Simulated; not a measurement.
# CoO: exchange against distance

CoO, tetragonal, space group I4/mmm (No. 139); a = 3.016 Å and c = 4.214 Å. The couplings belong to the antiferromagnetic state, calculated with the PBEsol+U functional (a plane-wave cutoff of 420 eV and 14 × 7 × 14 k-points for the magnetic cell of 4 atoms), with U = 3.5 eV on Co d; the moments are 2.51 μB on Co, counted near the atoms alone. They come from small turns of the moments, whose directions were held while everything else could respond. J is defined by E = −Σ J(ij) e(i)·e(j), with unit vectors along the moments and each pair counted twice, so positive values favour parallel moments.

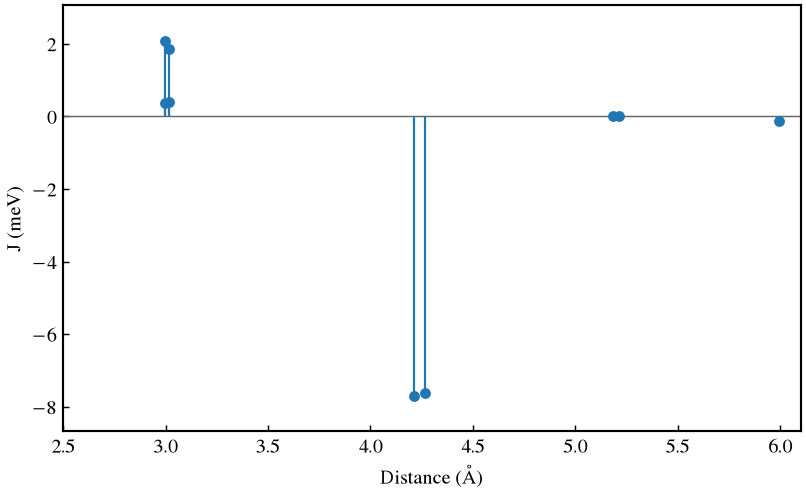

Pairs Co–Co at 4.21 Å (2 neighbours) have the strongest coupling: −7.70 meV, which favours antiparallel moments. That isn't the nearest pair: at 3.00 Å the coupling is between 0.38 and 2.08 meV. No pair farther apart than 4.27 Å has more than a tenth of the largest coupling (pairs were taken out to 9.5 Å). As a check, the couplings were set against total energies of other collinear orders: the costliest of the three lies 123.2 meV a magnetic atom above this state in self-consistent runs, and 105.9 meV by the couplings. This is the order of the calculation; it isn't set against experiment here.

The larger couplings, nearest first:

| pair | distance (Å) | neighbours | J (meV) |
| --- | --- | --- | --- |
| Co–Co | 3.00 | 8 | 0.38 to 2.08 |
| Co–Co | 3.02 | 4 | 0.40 to 1.85 |
| Co–Co | 4.21 | 2 | −7.70 |
| Co–Co | 4.27 | 4 | −7.63 |

Measured cost of the runs behind these results (PBEsol+U, spin-polarised, CoO, cutoff 420 eV), all on 4 threads of Intel Xeon 6975P-C (Granite Rapids), shared host:

| run | atoms | k-mesh | wall time |
| --- | --- | --- | --- |
| SCF | 2 | 14×14×14 | 50 s |
| SCF | 4 | 14×14×7 | 17 s |
| SCF | 4 | 7×14×14 | 10 s |
| SCF, exchange couplings and bands, from a saved state | 4 | 14×7×14 | 13 min |

Each time is that of one step. Some steps read the files of earlier runs, which need not all be listed here.
